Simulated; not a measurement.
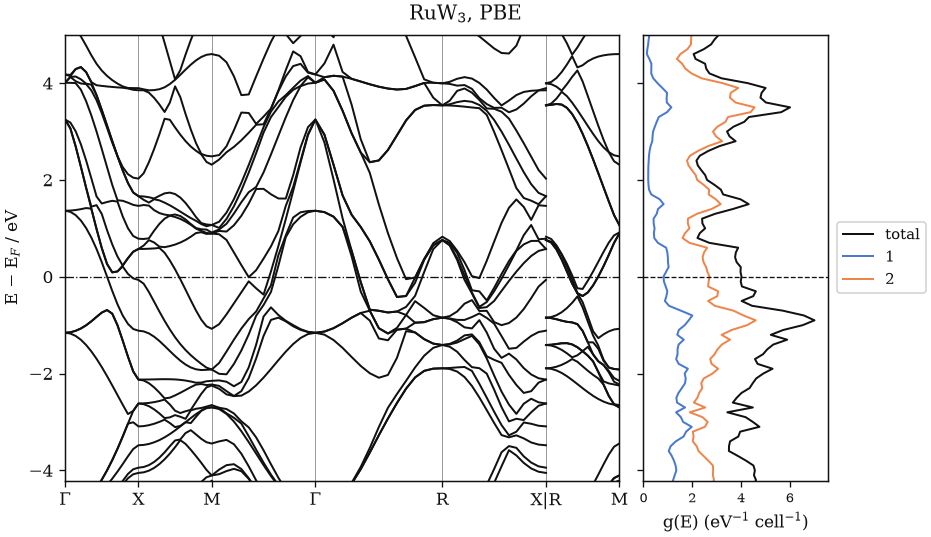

Band structure and density of states. Energies are counted from the Fermi level. The partial curves are projected on Löwdin-orthogonalised atomic shells.

The material is RuW3, space group Pm-3m (No. 221), 4 atoms in the cell.

Level of theory: DFT PBE, scalar-relativistic, plane waves, PAW, no spin polarisation, 12×12×12 k mesh, 420 eV cutoff, Gaussian smearing of 0.1 eV.

**Assign each number in the legend. The candidates: Ru 4d, W 5d.**

1 is Ru 4d; 2 is W 5d.

**Is there a gap at the Fermi level?**

A metal: 6 bands cross the Fermi level along this path.

The structure is an invented one, so it need not be a known or stable phase. Spin-orbit coupling is left out, which matters for W.

Run time: the PBE single point behind this (4 atoms in its input) needed 1.8 min of wall time on one thread of AMD EPYC 7R43 (Zen 3), with a peak memory of 0.52 GiB. The host was shared, so the time is rough. The program was a development build.
